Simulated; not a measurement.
# Magnons of TiCo₃

TiCo₃ (space group Pm3̄m, No. 221), a = 3.571 Å. Magnons computed with PBEsol, from exchange couplings between the atomic moments.

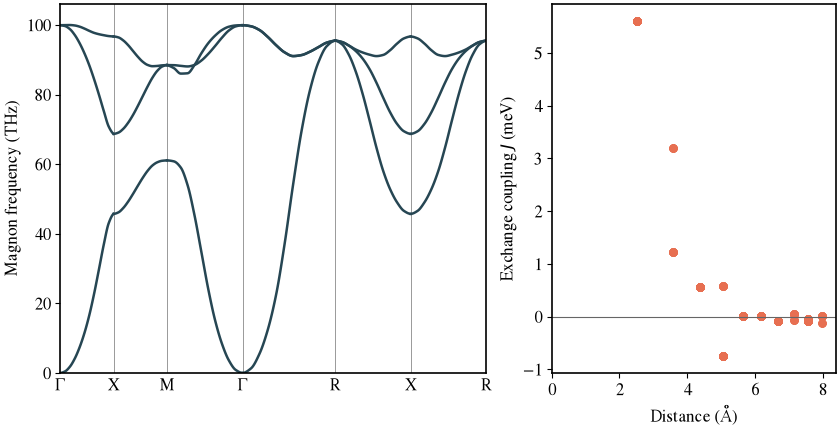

The order computed is ferrimagnetic, with moments of 0.87 μB on Co and 0.28 μB on Ti. It is the lowest of the few orders that were tried for this material, which needn't be the order found in nature. The energies reach up to 99.96 THz, at Γ. The right-hand panel shows the strongest couplings. The largest, 5.6 meV between Co atoms 2.53 Å apart, favours parallel moments. Energies are minus the sum of J e·e′ over all pairs, each counted twice, with unit vectors e. The calculation is adiabatic: no gap from magnetic anisotropy, and no damping, which in a metal can wash out the upper branches.

Run time: 24 min on 4 threads of Arm Neoverse V1, shared host (SCF, exchange couplings and bands, from a saved state, PBEsol, spin-polarised, TiCo3, 4 atoms, k-mesh 12×12×12, cutoff 420 eV). The earlier runs whose files it reads are not counted.
